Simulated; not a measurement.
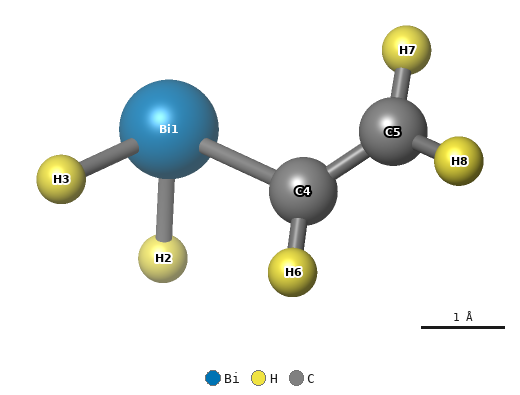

The structure as given in the input (ball-and-stick view, seen at a tilt; atoms are numbered from 1 in the order of the input). Sticks mark near contacts. Bond lengths as drawn: Bi–C 2.26 Å, Bi–H 1.81 Å, C–C 1.33 Å and C–H 1.09 to 1.10 Å.

**Single-point calculation, with input and output: C2H5Bi**

System: C2H5Bi (BiH2(vinyl)).
Method: RKS PBE0-D4/def2-SVP.

The geometry comes from this level: PBE-D4/def2-TZVP.

**The input**
```yaml
crystal:
  periodic: [false, false, false]
  atoms:
    - {symbol: Bi, position_ang: [0.753571, 1.383361, 0.861419]}
    - {symbol: H, position_ang: [2.215306, 1.435043, -0.208074]}
    - {symbol: H, position_ang: [-0.007754, 2.665634, -0.167233]}
    - {symbol: C, position_ang: [-0.189233, -0.280998, -0.337754]}
    - {symbol: C, position_ang: [-0.703007, -1.359904, 0.255560]}
    - {symbol: H, position_ang: [-0.212137, -0.176234, -1.425893]}
    - {symbol: H, position_ang: [-0.695689, -1.494909, 1.341797]}
    - {symbol: H, position_ang: [-1.161057, -2.171993, -0.319821]}
basis:
  gaussian: {orbitals: def2-SVP, initial_orbitals: start.molden}
hamiltonian: {xc: pbe0, dispersion: d4}
output: {orbitals: {seedname: orbitals}}
```

Run as:
```bash
dft run in.yaml --threads 4 --pin off --events-out ev --progress --plain --max-ram 3916MiB
```

**Output**
```
Functional definition: PBE0
  name "PBE0"
  cite "Adamo & Barone, J. Chem. Phys. 110, 6158 (1999) doi:10.1063/1.478522"
  cite "Perdew, Burke & Ernzerhof, Phys. Rev. Lett. 77, 3865 (1996) doi:10.1103/PhysRevLett.77.3865"
  parent pbe
  parameter a = 0.25
  parameter kappa = 0.804
  parameter beta = 0.06672455060314922
  exchange = (1 - a)*pbe_x(kappa = kappa, mu = beta*pi^2/3) + a*exact_x
  correlation = pbe_c(beta = beta)
883 factors; integrals over basis functions are off by at most 1.3e-3 eV
mean field evaluation 1: about -7989.6749 eV, gradient 2.7e1 eV
mean field evaluation 2: about -7989.8487 eV, gradient 3.2e-1 eV
mean field evaluation 4: about -7989.9744 eV, gradient 1.9e-3 eV
mean field evaluation 8: about -7985.1814 eV, gradient 4.0e1 eV
mean field evaluation 16: about -7989.9744 eV, gradient 4.5e-2 eV
mean field -7989.97437433 eV, -293.6261424574 hartree, gradient 2.8e-5 eV, S^2 0.000000; 1 other end points of the search recorded, 0 dependent functions left out
reference -7989.97440096 eV, -293.6261434362 hartree; 20, 20 occupied and 59, 59 virtual orbitals, 883 factors
Total energy: -7990.10936517 eV, -293.6311032793 hartree
```

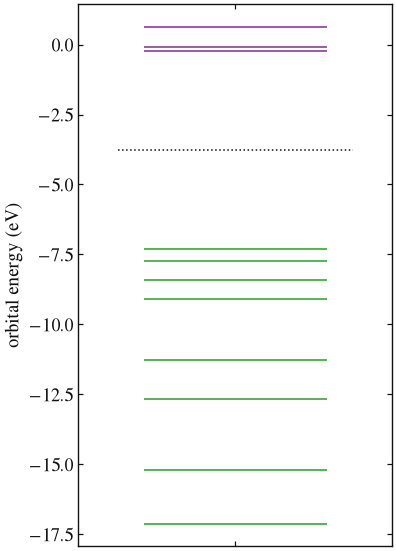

Orbital energies near the frontier; the dotted line parts filled from empty levels, and levels within 0.02 eV of each other stand side by side. Highest filled −7.30 eV, lowest empty −0.22 eV, 7.08 eV apart.

**Summary**

```json
{"quantity": "outcome", "value": "converged"}
{"quantity": "total energy", "value": "−7990.1094 eV"}
{"quantity": "mean-field energy", "value": "−7989.9744 eV"}
{"quantity": "dispersion energy", "value": "−0.1350 eV"}
{"quantity": "SCF solution under orbital rotations", "value": "stable"}
{"quantity": "HOMO", "value": "−7.30 eV"}
{"quantity": "LUMO", "value": "−0.22 eV"}
{"quantity": "hardware", "value": "4 threads of Arm Neoverse V2, 23 GiB of memory available, shared host"}
{"quantity": "wall time", "value": "0.95 s (CPU time 3.2 s)"}
{"quantity": "peak memory", "value": "0.13 GiB"}
```
